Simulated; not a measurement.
# H_i in SrAl₂S₄: formation energy and charge states

An H interstitial, placed at a bond centre next to S (H_i) in SrAl₂S₄ (Cccm), in a supercell of 56 atoms. The total energies were computed with PBEsol. Formation energies are given with chemical potentials of the pure elements. Each straight piece belongs to one charge state, whose charge is the slope; dots mark the transition levels.

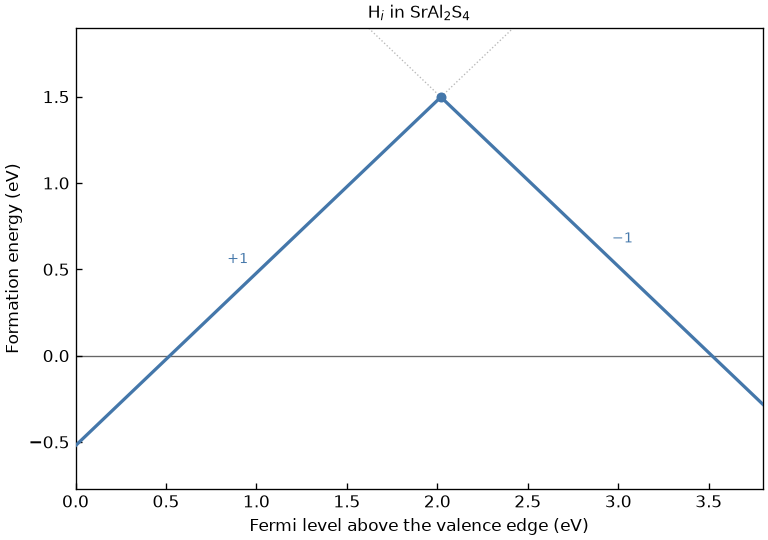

**Which charge state is the lowest with the Fermi level 1.5 eV above the valence edge, and what does the defect cost there?** +1, at 0.98 eV.

**Where is the level ε(+1/−1)?** 2.02 eV above the valence edge, which is 1.78 eV below the conduction edge.

Where a line runs below zero the crystal would take up the defect until the Fermi level has moved. Charge states from +1 to −1 were run. Only this site was run; in some charge states another one may be lower. Charged states carry corrections for the periodic images and the potential's zero, of up to 0.20 eV. The gap of 3.80 eV is that of PBEsol, which is as a rule too small; with a hybrid functional levels can move by an eV or more too. H is taken from the pure element. If one of its compounds is more stable under these conditions, the defect costs more, by the same amount in every charge state. The host's structure is taken as given; whether SrAl₂S₄ has it at room conditions isn't tested.

Wall times in the study that this comes from, which may hold more runs than are used here, all on 4 threads of Intel Xeon 6975P-C (Granite Rapids), shared host:

| run | level | formula | atoms | charge | k-mesh | cutoff | runs | wall time |
| --- | --- | --- | --- | --- | --- | --- | --- | --- |
| relaxation of atoms | PBEsol | Sr8Al16HS32 | 57 | -1 | 1×1×1 | 420 eV | 1 | 1.8 min |
| relaxation of atoms | PBEsol, spin-polarised | Sr8Al16HS32 | 57 | 0 | 1×1×1 | 420 eV | 1 | 93 s |
| relaxation of atoms | PBEsol | Sr8Al16HS32 | 57 | +1 | 1×1×1 | 420 eV | 1 | 94 s |
| relaxation of atoms | PBEsol | SrAl2S4 | 28 | 0 | 1×1×2 | 420 eV | 1 | 4.7 s |
| SCF and bands | PBEsol | SrAl2S4 | 14 | 0 | 6×6×3 | 420 eV | 2 | 55 to 56 s each |
| SCF, from a saved state | PBEsol | Sr8Al16HS32 | 57 | -1 | 2×2×2 | 420 eV | 1 | 39 s |
| SCF, from a saved state | PBEsol, spin-polarised | Sr8Al16HS32 | 57 | 0 | 2×2×2 | 420 eV | 2 | 71 to 72 s each |
| SCF and fields at the nuclei, from a saved state | PBEsol, spin-polarised | Sr8Al16HS32 | 57 | 0 | 2×2×2 | 420 eV | 1 | 65 s |
| SCF, from a saved state | PBEsol | Sr8Al16HS32 | 57 | +1 | 2×2×2 | 420 eV | 1 | 39 s |
| SCF | PBEsol | SrAl2S4 | 28 | 0 | 2×2×4 | 420 eV | 1 | 11 s |
| place-levels (post-processing) | PBEsol | Sr8Al16HS32 | 57 | 0 | – | – | 1 | 0.25 s |

Each time is that of one step. Some steps read the files of earlier runs, which need not all be listed here.
